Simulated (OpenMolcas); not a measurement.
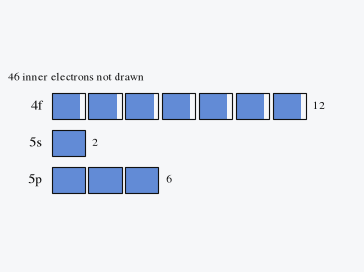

*The outer shells of the leading configuration of the lowest level: a box for each of the 2l + 1 orbitals, shaded by the share of the shell that is filled, with the electron count at the right.*

# Multiconfigurational calculation for Tm³⁺ (part 1 of 2)

System: Tm³⁺, among 2 point charges of −0.5 e at 2.44 Å, linear (D∞h), whose field is part of the energies.
Method: state-averaged CASSCF, active space 12 electrons in the shell 4f, basis ANO-RCC-VDZP, DKH2 scalar Hamiltonian, spin-orbit coupling by RASSI with atomic mean-field integrals (OpenMolcas).

The input:
```
&GATEWAY
Coord
1

Tm 0.0 0.0 0.0
Basis=ANO-RCC-VDZP
Group=XYZ
NoMove
AngMom=0.0 0.0 0.0
AMFI
XField
1 Angstrom 0
0.000000 0.000000 2.440000 -0.500000
&SEWARD
&RASSCF
FileOrb=start.orb
Symmetry=1
Spin=3
nActEl=12 0 0
Inactive=15 12
Ras2=0 7
CIRoot=21 21 1
SDav=21
CIMx=300
Iter=120 100
PrWF=0.3
OrbListing=Nothing
MaxOrb=0
>>> COPY $Project.JobIph JOB001
&RASSCF
FileOrb=start.orb
Symmetry=1
Spin=1
nActEl=12 0 0
Inactive=15 12
Ras2=0 7
CIRoot=28 28 1
SDav=28
CIMx=300
Iter=120 100
PrWF=0.3
OrbListing=Nothing
MaxOrb=0
CIOnly
>>> COPY $Project.JobIph JOB002
&RASSI
NrOfJobIphs=2 21 27
1 2 3 4 5 6 7 8 9 10 11 12 13 14 15 16 17 18 19 20 21
1 2 3 4 5 6 7 8 9 10 11 12 13 14 15 16 17 18 19 20 21 22 23 24 25 26 27
IphNames
JOB001
JOB002
EJob
SpinOrbit
DIPRint=1.0
SOCoupling=1000.0
Subsets=2
Property=9
'ANGMOM' 1 'ANGMOM' 2 'ANGMOM' 3 'MLTPL  1' 1 'MLTPL  1' 2 'MLTPL  1' 3
'AMFI' 1 'AMFI' 2 'AMFI' 3
SOProperty=3
'ANGMOM' 1 'ANGMOM' 2 'ANGMOM' 3
```

The file start.orb holds starting orbitals from an earlier step. A driver script formed the levels outside the program, from RASSI's spin-orbit matrix and the active-space energies, averaged over the components of each term or state.

Launched with:
```bash
OMP_NUM_THREADS=1 MOLCAS_MEM=2252 MOLCAS_PROJECT=a pymolcas a.inp > a.log  # once for each step of the input, in one work folder
```

Log (extracts):
```
--- SEWARD ---
Basis set label: TM.ANO-RCC...7S6P4D2F1G.

      Electronic valence basis set:
      ------------------
      Associated Effective Charge  69.000000 au
      Associated Actual Charge     69.000000 au
      Nuclear Model: Point charge

      Shell  nPrim  nBasis  Cartesian Spherical Contaminant
         s      25       7        X
         p      22       6        X
         d      15       4                 X
         f      11       2                 X
         g       4       1                 X
                  Relativistic Douglas-Kroll-Hess integrals:
                    - DKH order of Hamiltonian: 2
                    - DKH order of Properties : 0
                  Atomic mean-field integrals
--- RASSCF ---
Wave function specifications:
      -----------------------------

      Number of closed shell electrons          54
      Number of electrons in active shells      12
      Max number of holes in RAS1 space          0
      Max nr of electrons in RAS3 space          0
      Number of inactive orbitals               27
      Number of active orbitals                  7
      Number of secondary orbitals              34
      Spin quantum number                      1.0
      State symmetry                             1
Orbital specifications:
      -----------------------

      Symmetry species                           1   2
                                                ag  au
      Frozen orbitals                            0   0
      Inactive orbitals                         15  12
      Active orbitals                            0   7
      RAS1 orbitals                              0   0
      RAS2 orbitals                              0   7
      RAS3 orbitals                              0   0
      Secondary orbitals                        21  13
      Deleted orbitals                           0   0
      Number of basis functions                 36  32
      Number of CSFs                            21
      Number of root(s) required                21
      Iter CI   SX   CI       RASSCF       Energy    max ROT     max BLB   max BLB  Level Ln srch  Step   QN
          iter iter root      energy       change     param      element    value   shift minimum  type update
 Nr of preliminary CI iterations:   1
      Total energies have been shifted. Add               -13000.00 au
        1   1    7    0  -553.82065162    0.00E+00  -6.49E-02   16  29 2  4.32E-01*  0.03   0.00    SX    NO
        2   1    8    0  -553.84879268   -2.81E-02*  7.29E-02   19  32 2 -4.36E-01*  0.00   0.00    SX    NO
        3   1    7    0  -553.81472397    3.41E-02* -7.50E-02   16  29 2  5.02E-01*  0.03   0.00    SX    NO
        4   1    8    0  -553.81893239   -4.21E-03*  7.84E-02   19  32 2 -4.73E-01*  0.00   0.00    SX    NO
        5   1    7    0  -553.78512989    3.38E-02* -2.44E-02   19  32 2  5.46E-01*  0.04   0.48    LS   YES
        6   1    7    0  -553.95586151   -1.71E-01* -2.95E-02   19  32 2  2.15E-01*  0.00   1.66    SX   YES
        7   1    8    0  -553.96734046   -1.15E-02* -2.49E-02   19  32 2 -1.68E-01*  0.00   0.55    SX   YES
        8   1    7    0  -553.97112949   -3.79E-03*  2.26E-02   13  26 2  1.54E-01*  0.00   0.53    SX   YES
        9   1    7    0  -553.97409460   -2.97E-03* -2.10E-02   13  26 2 -1.38E-01*  0.00   0.52    SX   YES
       10   1    7    0  -553.97521508   -1.12E-03*  2.00E-02   13  26 2  1.34E-01*  0.00   0.51    SX   YES
       11   1    7    0  -553.97655288   -1.34E-03*  1.93E-02   13  26 2 -1.25E-01*  0.00   0.51    SX   YES
       12   1    7    0  -553.97694686   -3.94E-04* -1.87E-02   13  26 2  1.24E-01*  0.00   0.51    SX   YES
       13   1    7    0  -553.97771385   -7.67E-04*  1.83E-02   19  32 2 -1.18E-01*  0.00   0.51    SX   YES
       14   1    7    0  -553.97781974   -1.06E-04* -1.81E-02   13  26 2  1.19E-01*  0.00   0.50    SX   YES
       15   1    7    0  -553.97833022   -5.10E-04* -1.78E-02   13  26 2 -1.14E-01*  0.00   0.51    SX   YES
       16   1    7    0  -553.97829896    3.13E-05* -1.28E-02   13  26 2  1.16E-01*  0.00   0.50    SX   YES
       17   1    7    0  -553.98598073   -7.68E-03*  3.85E-03   19  32 2 -4.96E-02*  0.00   0.70    QN   YES
       18   1    5    0  -553.98773860   -1.76E-03*  2.95E-05   11  24 2  1.74E-04*  0.00   1.00    QN   YES
       19   1    4    0  -553.98773864   -3.46E-08*  4.17E-06   10  23 2  2.25E-05   0.00   1.15    QN   YES
       20   1    2    0  -553.98773864   -6.60E-10  -3.11E-07    7  23 2 -5.35E-07   0.00   1.00    QN   YES
      Convergence after 20 iterations
       21   1    2    0  -553.98773864    1.09E-11  -3.11E-07   11  24 2 -7.73E-08   0.00   1.00    QN   YES
      Natural orbitals and occupation numbers for root  1
      sym 2:   1.982449   1.647641   1.369909   2.000000   1.369909   1.647641   1.982449
      Natural orbitals and occupation numbers for root  2
      sym 2:   1.391316   1.629868   1.978816   1.391316   1.629868   1.978816   2.000000
      Natural orbitals and occupation numbers for root  3
      sym 2:   2.000000   1.629868   1.629868   1.978816   1.391316   1.391316   1.978816
::    RASSCF root number  1 Total energy: -13554.02524636
::    RASSCF root number  2 Total energy: -13554.02515033
::    RASSCF root number  3 Total energy: -13554.02515033
::    RASSCF root number  4 Total energy: -13554.02482456
::    RASSCF root number  5 Total energy: -13554.02482456
::    RASSCF root number  6 Total energy: -13554.02418590
::    RASSCF root number  7 Total energy: -13554.02418590
::    RASSCF root number  8 Total energy: -13554.02316879
::    RASSCF root number  9 Total energy: -13554.02316879
::    RASSCF root number 10 Total energy: -13554.02179365
::    RASSCF root number 11 Total energy: -13554.02179365
::    RASSCF root number 12 Total energy: -13553.98850483
::    RASSCF root number 13 Total energy: -13553.98850483
::    RASSCF root number 14 Total energy: -13553.98774208
::    RASSCF root number 15 Total energy: -13553.98774208
::    RASSCF root number 16 Total energy: -13553.98724270
::    RASSCF root number 17 Total energy: -13553.98724270
::    RASSCF root number 18 Total energy: -13553.98703309
::    RASSCF root number 19 Total energy: -13553.85617244
::    RASSCF root number 20 Total energy: -13553.85617244
::    RASSCF root number 21 Total energy: -13553.85266143
--- RASSCF ---
Wave function specifications:
      -----------------------------

      Number of closed shell electrons          54
      Number of electrons in active shells      12
      Max number of holes in RAS1 space          0
      Max nr of electrons in RAS3 space          0
      Number of inactive orbitals               27
      Number of active orbitals                  7
      Number of secondary orbitals              34
      Spin quantum number                      0.0
      State symmetry                             1
Orbital specifications:
      -----------------------

      Symmetry species                           1   2
                                                ag  au
      Frozen orbitals                            0   0
      Inactive orbitals                         15  12
      Active orbitals                            0   7
      RAS1 orbitals                              0   0
      RAS2 orbitals                              0   7
      RAS3 orbitals                              0   0
      Secondary orbitals                        21  13
      Deleted orbitals                           0   0
      Number of basis functions                 36  32
      Number of CSFs                            28
      Number of root(s) required                28
      Iter CI   SX   CI       RASSCF       Energy    max ROT     max BLB   max BLB  Level Ln srch  Step   QN
          iter iter root      energy       change     param      element    value   shift minimum  type update
 Nr of preliminary CI iterations:   1
        1   1    0    0-13553.90273964    0.00E+00   0.00E+00   19  32 2 -8.00E-03*  0.00   0.00    SX    NO
      Natural orbitals and occupation numbers for root  1
      sym 2:   1.854625   2.000000   1.186505   1.958869   1.186506   1.958869   1.854626
      Natural orbitals and occupation numbers for root  2
      sym 2:   1.186504   1.958869   1.854626   1.958869   1.186507   2.000000   1.854625
      Natural orbitals and occupation numbers for root  3
      sym 2:   1.893845   1.368170   1.986044   1.503882   1.986043   1.368170   1.893845
::    RASSCF root number  1 Total energy: -13553.98298024
::    RASSCF root number  2 Total energy: -13553.98298024
::    RASSCF root number  3 Total energy: -13553.98297923
::    RASSCF root number  4 Total energy: -13553.98297538
::    RASSCF root number  5 Total energy: -13553.98297538
::    RASSCF root number  6 Total energy: -13553.98293073
::    RASSCF root number  7 Total energy: -13553.98293073
::    RASSCF root number  8 Total energy: -13553.98239704
::    RASSCF root number  9 Total energy: -13553.98239704
::    RASSCF root number 10 Total energy: -13553.89780000
::    RASSCF root number 11 Total energy: -13553.89780000
::    RASSCF root number 12 Total energy: -13553.89560867
::    RASSCF root number 13 Total energy: -13553.89560867
::    RASSCF root number 14 Total energy: -13553.89514983
::    RASSCF root number 15 Total energy: -13553.87193649
::    RASSCF root number 16 Total energy: -13553.87173257
::    RASSCF root number 17 Total energy: -13553.87173257
::    RASSCF root number 18 Total energy: -13553.87113067
::    RASSCF root number 19 Total energy: -13553.87113067
::    RASSCF root number 20 Total energy: -13553.87016122
::    RASSCF root number 21 Total energy: -13553.87016122
::    RASSCF root number 22 Total energy: -13553.86887173
::    RASSCF root number 23 Total energy: -13553.86887173
::    RASSCF root number 24 Total energy: -13553.86731910
::    RASSCF root number 25 Total energy: -13553.86731910
::    RASSCF root number 26 Total energy: -13553.86555666
::    RASSCF root number 27 Total energy: -13553.86555666
::    RASSCF root number 28 Total energy: -13553.64771643
```

(Continued in part 2.) Outcome of the run: converged.

Run time: the OpenMolcas run behind this took 9.4 s on one thread of Arm Neoverse V2. The host was shared with other jobs.
